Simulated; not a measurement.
# Relaxation around Au on the K site in KPF₆

Au on the K site in KPF₆, a crystal with space group R3̄: charge state −1, in a supercell of 64 atoms whose total spin moment was set to 1 μB. The atoms were relaxed with PBEsol.

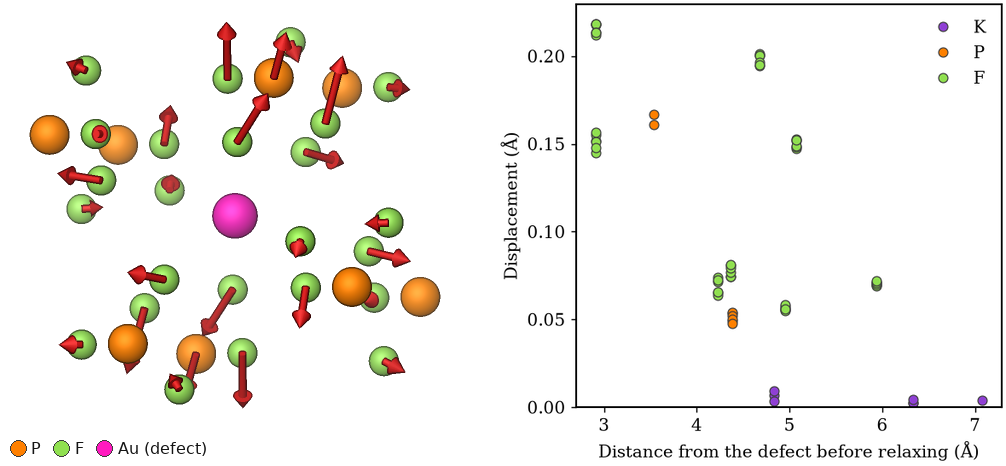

Left: the surroundings of the defect before relaxing, with arrows 7 times as long as the displacements. Right: how far each other atom moves.

The nearest neighbours of the Au atom are twelve F. Their distance from it grows from 2.91 to 3.06 Å on average. They don't all do so alike: afterwards they lie between 3.02 and 3.10 Å away. The largest displacement of another atom is 0.22 Å; beyond 4.8 Å, half the shortest distance between a defect and its periodic image, no atom moves by more than 0.16 Å.

The run (relaxation of atoms, PBEsol, spin-polarised, K7P8AuF48, 64 atoms, charge -1, k-mesh 1×1×1, cutoff 420 eV) took 3.4 min on 4 threads of Arm Neoverse V1, shared host.
